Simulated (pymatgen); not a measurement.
# NaCoO₂ seen with X-rays and with neutrons

NaCoO₂ (space group P6₃/mmc, No. 194); a = 2.877 Å and c = 10.390 Å (computed by DFT). Both patterns were computed from this one structure by kinematic theory, for Cu Kα radiation (1.5418 Å) and neutrons of 1.1545 Å (nuclear scattering alone). The axis Q = 4π sin θ/λ doesn’t depend on the wavelength, so lines of the same planes stand at the same place.

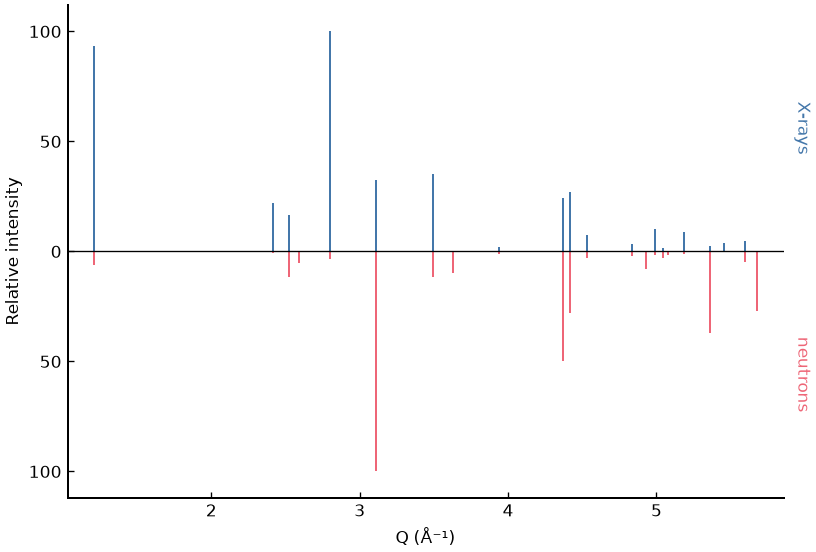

In the range that both cover, (102) (d = 2.247 Å) is the strongest line with X-rays and (103) (d = 2.023 Å) with neutrons. (103) goes from 32 % with X-rays to 100 % with neutrons. (102) goes from 100 % with X-rays to 3 % with neutrons. X-rays scatter from electrons, so Co with 27 of them outweighs O with 8, and the atoms' scattering falls off towards high Q. Neutrons scatter from nuclei, without such a fall-off, and with scattering lengths that have nothing to do with the number of electrons: 2.5 fm for Co, 3.6 fm for Na and 5.8 fm for O. The X-ray pattern was computed with B factors of 1.2 to 1.5 Å², the neutron pattern with the atoms at rest. Both patterns are scaled to their strongest line in the range shown; lines under about 1 % are missing. Whether NaCoO₂ takes this structure at room conditions isn't tested here.

Measured cost of the runs behind these results (pymatgen, NaCoO2), all on 1 thread of Arm Neoverse V2, shared host:

| run | wall time |
| --- | --- |
| X-ray powder pattern | 1.2 s |
| neutron powder pattern | 1.2 s |
